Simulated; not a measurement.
# LaNiBN (P4/nmm): melt, quench and glass, part 4 of 4

Aim: pack the atoms of LaNiBN (P4/nmm) at random at 1.15 times the crystal's volume, melt them at 3300 K, quench, and relax to a glass.

DFT PBE, scalar-relativistic, plane waves, PAW.

**15. The glass on a finer mesh**

File input.yaml:

```yaml
crystal:
  lattice:
    - [6.2157926102, 0.0, 0.0]
    - [0.0, 6.2157926102, 0.0]
    - [0.0, 0.0, 6.2157926102]
  atoms:
    - { symbol: B, position: [0.5520124435, 0.7261625384, 0.2179162029] }
    - { symbol: B, position: [0.7463115869, 0.9370949129, 0.2212374628] }
    - { symbol: B, position: [0.4445599411, 0.8272839385, 0.5335227903] }
    - { symbol: B, position: [0.7273426292, 0.6355488472, 0.842332675] }
    - { symbol: La, position: [0.9489083431, 0.3653554471, 0.1447581007] }
    - { symbol: La, position: [0.1338553523, 0.8662749097, 0.9182331321] }
    - { symbol: La, position: [0.9653821198, 0.3586616752, 0.6000414429] }
    - { symbol: La, position: [0.4813819154, 0.33243645, 0.5629748208] }
    - { symbol: "N", position: [0.3499692242, 0.7013213456, 0.3615174476] }
    - { symbol: "N", position: [0.4185708509, 0.9784749016, 0.6924427478] }
    - { symbol: "N", position: [0.8536743687, 0.0525668276, 0.3853056537] }
    - { symbol: "N", position: [0.5814630626, 0.5982802349, 0.0215156836] }
    - { symbol: Ni, position: [0.4136323605, 0.3482383286, -0.027290464] }
    - { symbol: Ni, position: [0.0872819748, 0.8519930083, 0.331143121] }
    - { symbol: Ni, position: [0.6658047105, 0.9815741703, 0.9109094595] }
    - { symbol: Ni, position: [0.7562216837, 0.7909064889, 0.5528913327] }
basis:
  ecutwfc: 420
kpoints:
  mp_grid: { grid: [2, 2, 2] }
hamiltonian:
  xc: pbe
scf:
  occupations: { method: gaussian, width: 0.05 }
  n_extra_bands: 112
output:
  forces: true
  stress: true
  eigenvalues: true
  populations: true
  dos: { projected: true, de: 0.05 }
  bader: true
  write_density: true
  write_potential: true
  elf: true
  volumetric_format: npy
```

Command:

```console
dft run input.yaml --threads 8 --pin off --max-ram 14336MiB --backend cpu --events-out ev --progress --plain --runs-dir out
```

Log:

```text
Warning: RAYON_NUM_THREADS=8 ignored (pool sized by the plan → 8); use --threads N
La: projections on atomic orbitals take those of the free atom [Kr 4d10] 4f0 5s2 5p6 5d1 6s2, of charge +0.00 (hamiltonian.pseudopotentials.projection_atoms); the dataset's partial waves leave at most 1.9e-5 of an orbital's norm unspanned inside its sphere
scf.n_extra_bands = 112 over 74 filled bands (N_el = 148.0): the run solves 186 bands
Engine: dft, aarch64-unknown-linux-gnu
Pseudopotentials: kind: paw
Pseudopotential: B, paw, valence charge 3, recommended cutoff 420 eV (normal), B.paw
Pseudopotential: La, paw, valence charge 11, recommended cutoff 420 eV (normal), La.paw
Pseudopotential: N, paw, valence charge 5, recommended cutoff 420 eV (normal), N.paw
Pseudopotential: Ni, paw, valence charge 18, recommended cutoff 420 eV (normal), Ni.paw
Functional definition: PBE
  parameter kappa = 0.804
  parameter beta = 0.06672455060314922
  exchange = pbe_x(kappa = kappa, mu = beta*pi^2/3)
  correlation = pbe_c(beta = beta)
Crystal: 16 atoms, lattice volume = 240.154 Å³
Basis set: ecut = 420 eV, 4697 PW (Γ), exchange–correlation on 90×90×90 points (8 copies of the dense FFT grid, shifted against one another)
Bands: 186, of which v1, the nominal top of the filled ones, is band 74 counted from 1 (73 counted from 0)
Symmetry: 1 space group operations
Space group: P1 (ITA 1), of the structure as read, at distance tolerance 6.2e-5 Å
k-points: 8
Non-local potential: B, projectors of the file, l = 0: 2, l = 1: 2, l = 2: 1
Non-local potential: La, projectors of the file, l = 0: 3, l = 1: 2, l = 2: 2, l = 3: 3
Non-local potential: N, projectors of the file, l = 0: 2, l = 1: 2, l = 2: 1
Non-local potential: Ni, projectors of the file, l = 0: 3, l = 1: 2, l = 2: 3, l = 3: 1
PAW form: soft (Blöchl's): semilocal exchange-correlation on the pseudo side does not see the compensation charge
PAW one-centre angular grid: B, 110 points (default); XC on 64 Gauss nodes
PAW one-centre angular grid: La, 590 points (default); XC on 64 Gauss nodes
PAW one-centre angular grid: N, 110 points (default); XC on 64 Gauss nodes
PAW one-centre angular grid: Ni, 590 points (default); XC on 64 Gauss nodes
Initial density: superposition of atomic densities (neutral atoms: chi_scale 0, normalization atom), corrected by the library's trained network
Initial wavefunctions: pseudopotential atomic-orbital guess
Functional: x = pbe(κ = 0.804, μ = 0.2195149727645171), c = pbe(β = 0.06672455060314922)
SCF iter   1: F=—  HF=-50522.969701 eV  |F-HF|=—  |Δ(HF+E_count)|=         —  Δρ=1.70e-2  dr2=8.25e-1  ethr=1.77e-3  ⟨swp⟩=5.5  Hψ=5769  notcnv=0  defer=486
preconditioner: auto → Kerker (q_TF=auto, 2.517 Å⁻¹)  [metal: Δε(μ)=0.023 eV  Ē_g=16.327 eV  σ=0.050 eV  W_gap=0.24  n_scr=80 (ndim 8)  ℏωp=24.9 eV  f_vac=0.001  D(μ)=7.37/eV (n_scr^D=56)]
SCF iter   2: F=—  HF=-50522.922488 eV  |F-HF|=—  |Δ(HF+E_count)|=   4.72e-2  Δρ=7.53e-3  dr2=2.22e-1  ethr=5.57e-4  ⟨swp⟩=2.0  Hψ=1728  notcnv=0  defer=817
SCF iter   3: F=—  HF=-50522.901843 eV  |F-HF|=—  |Δ(HF+E_count)|=   2.06e-2  Δρ=2.38e-3  dr2=2.49e-2  ethr=1.50e-4  ⟨swp⟩=2.0  Hψ=706  notcnv=0  defer=849
SCF iter   4: F=—  HF=-50522.899712 eV  |F-HF|=—  |Δ(HF+E_count)|=   2.13e-3  Δρ=6.29e-4  dr2=1.47e-3  ethr=1.68e-5  ⟨swp⟩=2.0  Hψ=1229  notcnv=0  defer=849
SCF iter   5: F=—  HF=-50522.899532 eV  |F-HF|=—  |Δ(HF+E_count)|=   1.79e-4  Δρ=1.81e-4  dr2=1.60e-4  ethr=9.95e-7  ⟨swp⟩=2.0  Hψ=921  notcnv=0  defer=849
SCF iter   6: F=—  HF=-50522.899498 eV  |F-HF|=—  |Δ(HF+E_count)|=   3.40e-5  Δρ=7.45e-5  dr2=2.87e-5  ethr=1.08e-7  ⟨swp⟩=2.0  Hψ=1164  notcnv=0  defer=849
SCF iter   7: F=—  HF=-50522.899442 eV  |F-HF|=—  |Δ(HF+E_count)|=   5.65e-5  Δρ=3.56e-5  dr2=3.29e-6  ethr=1.94e-8  ⟨swp⟩=1.5  Hψ=1498  notcnv=0  defer=849
SCF iter   8: F=—  HF=-50522.899442 eV  |F-HF|=—  |Δ(HF+E_count)|=   2.04e-7  Δρ=1.60e-5  dr2=7.72e-7  ethr=2.22e-9  ⟨swp⟩=2.0  Hψ=1213  notcnv=0  defer=849
SCF iter   9: F=—  HF=-50522.899442 eV  |F-HF|=—  |Δ(HF+E_count)|=   1.88e-8  Δρ=9.62e-6  dr2=1.95e-7  ethr=5.22e-10  ⟨swp⟩=2.0  Hψ=1183  notcnv=0  defer=849
SCF iter  10: F=-50522.899442 eV  HF=-50522.899442 eV  |F-HF|=8.04e-9  |Δ(HF+E_count)|=   1.18e-8  Δρ=2.39e-6  dr2=1.64e-8  ethr=6.76e-11  ⟨swp⟩=18.4  Hψ=12318  notcnv=0
SCF 1 converged in 10 iterations: F = -50522.899442 eV  dr2 = 1.64e-8
SCF converged after 10 iterations
Free energy (F): -50522.899442 eV
Harris-Foulkes:  -50522.899442 eV  (|F-HF|=8.04e-9)
Internal energy: -50522.890833 eV  (E = F + TS)
E sigma→0 (E₀):  -50522.895137 eV
Entropy (-TS):   -0.008608 eV (-0.538 meV/atom)
Fermi energy:    12.406705 eV
--- Per-component energies (eV) ---
  E_band       = -1545.433950
  E_kinetic    = 2632.520041
  E_local      = -22957.719018  (includes V_loc(G=0)·N_el)
  E_nonlocal   = 3173.711636
  E_hartree    = 9781.262191
  E_xc         = -1265.051673
  E_vxc        = -1485.419534  (∫ρ·V_xc dr)
  E_paw        = -29025.107961  (= ΣΔE_a)
  E_vpaw       = -2471.047438  (= ΣTr[D̂ρ^β])
  E_aug_tail   = 0.002467  (compensation charges beyond the density's cutoff)
  E_ewald      = -12862.508516
  E_smearing   = -0.008608  (= −TS)
  E_closure    = 0.000000  (closes the sum)
  Σ components = -50522.899442   (vs F -50522.899442, Δ=0.00e0)
--- Forces (eV/Å), atoms counted from 1 ---
  atom   1  B     -0.09305366     0.07213249    -0.07599525
  atom   2  B     -0.18602392     0.02091824    -0.17526915
  atom   3  B     -0.55791785    -0.65036326    -0.13948974
  atom   4  B     -0.21465345     0.16832210     0.28065557
  atom   5  La    -0.96311905     0.46981664    -0.90554290
  atom   6  La     0.70457488    -0.23121154     0.12513341
  atom   7  La     0.98434835    -0.24413765     1.25901728
  atom   8  La     0.02124348     0.10643679    -0.63991588
  atom   9  N      0.73036554     0.23102176    -0.25951618
  atom  10  N     -0.24672485    -0.14000021    -0.00417560
  atom  11  N      0.43777845     0.11877699     0.17497843
  atom  12  N     -0.08043688    -0.17976629    -0.17137498
  atom  13  Ni    -0.25571310     0.10120307    -0.09086024
  atom  14  Ni    -0.29280823     0.31990873     0.36737416
  atom  15  Ni    -0.39995069     0.11908835     0.22242286
  atom  16  Ni     0.41211407    -0.28217023     0.03260381
  max |Σ_I F_I| component: 4.56e-5 eV/Å
--- Stress (GPa, compression-positive) ---
        2.887116      -0.223548      -0.606001
       -0.223556      -1.487349       1.546519
       -0.606009       1.546526       2.798744
  P = ⅓ Tr σ = 1.3995 GPa (13.995 kbar)
--- Band table (eV; the first three rows and the last of 8) ---
  k-point 0: bands = ["-91.1244", "-90.8405", "-90.6207", "-90.4342", "-51.6590", "-51.5852", "-51.4786", "-51.3528", "-51.2744", "-51.1682", "-51.0400", "-51.0309", "-51.0002", "-50.8745", "-50.8567", "-50.7068", "-20.3710", "-20.0184", "-19.9768", "-19.5596", "-5.9468", "-5.4515", "-5.3309", "-5.2409", "-4.8703", "-4.5141", "-4.0522", "-3.9743", "-3.8380", "-3.7169", "-3.6145", "-3.4305", "-3.0312", "-2.3630", "-2.1563", "-2.0667", "3.0574", "3.9450", "5.0050", "5.4075", "5.8806", "6.2576", "6.4603", "6.6701", "7.1193", "7.3443", "7.7048", "7.7857", "8.4009", "8.7302", "9.3837", "9.5033", "9.5622", "9.8321", "9.9576", "10.0694", "10.1402", "10.2787", "10.4132", "10.4893", "10.5860", "10.6512", "10.7968", "10.8320", "10.8925", "10.9534", "11.1168", "11.1305", "11.2704", "11.3320", "11.5830", "11.7647", "11.8478", "11.9783", "12.5009", "12.8595", "13.4070", "13.6065", "13.7958", "13.9919", "14.0367", "14.1540", "14.2307", "14.2807", "14.3766", "14.4553", "14.4922", "14.5487", "14.6095", "14.6721", "14.7288", "14.7679", "14.7864", "14.8514", "14.8693", "14.9265", "14.9619", "14.9948", "15.0063", "15.0496", "15.0818", "15.1185", "15.1828", "15.2458", "15.2757", "15.3117", "15.3895", "15.4778", "15.4855", "15.5265", "15.6997", "15.7412", "15.9913", "16.0534", "16.1481", "16.2623", "16.8770", "16.9475", "17.1095", "17.3995", "17.6208", "18.1606", "18.3411", "18.5346", "18.6975", "18.8790", "19.1131", "19.2855", "19.6276", "19.7769", "20.0835", "20.6522", "20.7658", "21.2569", "21.3726", "21.5482", "22.0698", "22.3596", "22.6147", "22.7973", "23.3768", "23.5039", "23.7765", "23.9625", "24.4036", "24.6364", "24.7846", "24.9314", "25.0692", "25.6852", "26.1298", "26.1854", "26.3024", "26.6767", "26.8768", "27.2153", "27.2354", "27.4300", "27.7192", "27.8613", "28.4389", "28.6729", "28.8909", "29.2714", "29.4734", "29.6804", "29.8672", "29.9261", "30.1966", "30.4328", "30.5886", "30.9284", "31.1710", "31.6256", "31.7092", "31.9088", "32.0121", "32.3555", "32.5505", "32.7837", "33.1247", "33.1923", "33.2770", "33.5493", "34.0629", "34.2291"]
[... 3 lines left out ...]
--- Löwdin populations: 16 sites ---
  site symbol       q [e]
     0      B      3.0022
     1      B      3.3541
     2      B      2.9156
     3      B      3.3328
     4     La     10.7625
     5     La     10.7139
     6     La     10.9908
     7     La     10.6491
     8      N      5.5076
     9      N      5.4872
    10      N      5.4857
    11      N      5.3816
    12     Ni     17.5579
    13     Ni     17.4364
    14     Ni     17.3931
    15     Ni     17.3419
  spilling = 0.004645 (of n_electrons = 148.000000)
--- Bader charges: 16 sites ---
  site symbol  charge [e]  shift [e]
     0      B      1.3117     0.0004
     1      B      0.5975     0.0017
     2      B      1.7550     0.0026
     3      B      0.2119     0.0027
     4     La      1.1026     0.0000
     5     La      1.3474     0.0006
     6     La      0.7928     0.0001
     7     La      1.2401     0.0005
     8      N     -2.0332     0.0024
     9      N     -1.8384     0.0002
    10      N     -1.8329     0.0026
    11      N     -1.9781     0.0021
    12     Ni     -0.4353     0.0019
    13     Ni      0.0475     0.0039
    14     Ni     -0.1705     0.0021
    15     Ni     -0.1181     0.0040
  estimated error of the sums over rays = 7.0e-4 e
```

It took 29 s on 8 threads of Arm Neoverse V2, shared host; peak memory 1.6 GiB.

This gives: volume 15.010 Å³/atom, pressure 1.40 GPa, no gap.

The density of states, summed over windows 1 eV wide (Fermi level at zero):

```csv
from,to,total,La 4f,Ni 3d,La 5d,N 2p,B 2p
-7,-6,5.87,0.04,0.47,0.38,2.99,0.90
-6,-5,6.30,0.05,0.65,0.47,3.37,1.08
-5,-4,5.84,0.05,0.94,0.46,2.62,1.01
-4,-3,5.29,0.06,1.61,0.51,1.77,0.77
-3,-2,12.56,0.13,8.36,1.40,0.72,0.83
-2,-1,24.14,0.33,18.73,2.01,1.02,0.75
-1,0,9.15,0.35,4.03,2.49,0.68,0.66
0,1,7.68,0.82,1.48,3.13,0.49,0.73
1,2,14.47,6.70,1.01,3.97,0.59,0.86
2,3,44.56,37.49,0.85,3.32,0.67,0.82
3,4,15.38,7.56,0.50,4.24,0.76,1.03
4,5,9.24,1.22,0.29,4.24,0.50,1.18
5,6,8.50,0.54,0.18,3.95,0.46,1.23
```

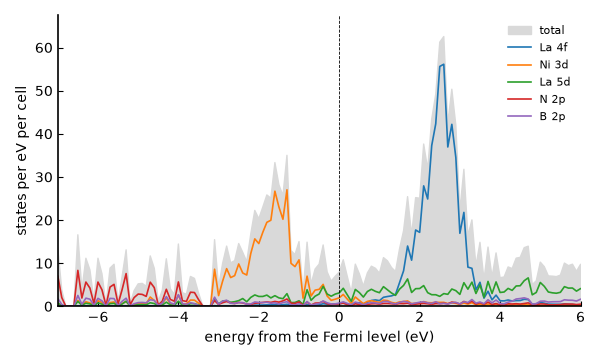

Total and projected density of states, in bins of 0.1 eV; the range shown is -7 to 6 eV.

The projection uses the shells of the potentials' files: it has no valence p orbitals on Ni, so such weight is missing from the shares.

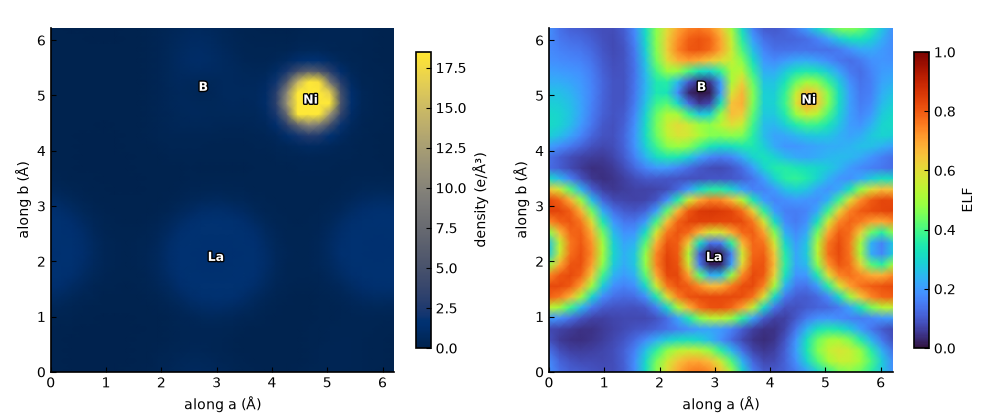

Density (left) and ELF (right) in a lattice plane of the grid's cell (edges 6.22 and 6.22 Å, at 0.553 of the third edge), which holds B and La and Ni. Only atoms in the plane are labelled; the density scale stops at 18.48 e/Å³. Both are smooth fields of the valence electrons: close to the nuclei they are not physical.

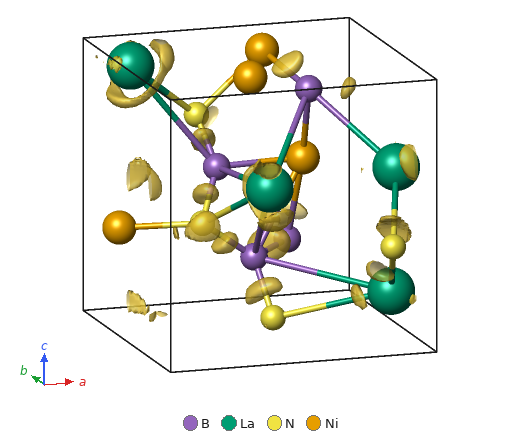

Surface of ELF = 0.85, drawn in one cell.

Outside the cores ELF peaks at 0.93 on the B–B line, 0.9 Å from B; 0.91 on the B–N line, 0.7 Å from B; 0.90 on the N–B line, 0.7 Å from N.

**16. Outcome**

What follows sums up all 4 parts.

```
                                quantity                                     value
                          liquid: length                         240 steps of 2 fs
liquid: temperature, first and last step                           3094 and 4249 K
        liquid: temperature, second half          mean 3471 K, from 1855 to 5344 K
   liquid: potential energy, second half  +379 meV/atom from this run's first step
                          quench: length                         240 steps of 2 fs
quench: temperature, first and last step                            3094 and 469 K
        quench: temperature, second half           mean 1172 K, from 377 to 2149 K
   quench: potential energy, second half  -308 meV/atom from this run's first step
                      glass over crystal                             +694 meV/atom
            volume of glass over crystal                                     1.146
      gap on the mesh, glass and crystal                none (metal), none (metal)
```

In words: Liquid: Against a set 3300 K the second half averages 3471 K with a spread of 887 K (in equilibrium 16 atoms would scatter by about 674 K, over a far longer run). The bonding pattern changes, first at 218.0 fs: B2–B3 breaks. No element travels much more than 1 Å, so the liquid hasn't yet diffused. Quench: Under a schedule from 3300 to 300 K over 480 fs, the atoms average 678 K over the last tenth of the run. Such a rate, of order 10^16 K/s, is far beyond any furnace or quench, and the atoms lag the set-point. Bonds change: the first event comes at 38.0 fs (B1–B2 forms). The glass lies 694 meV/atom above the crystal at +14.6 % in volume. It was relaxed at the zone centre and read on a 2×2×2 mesh, where it is no exact minimum (largest force component 1.26 eV/Å), and it is one small sample. The runs last under a picosecond at the zone centre alone, so the structures keep a memory of the random packing. Spin–orbit coupling is left out.

No run allows spin polarisation, though the cell holds Ni.
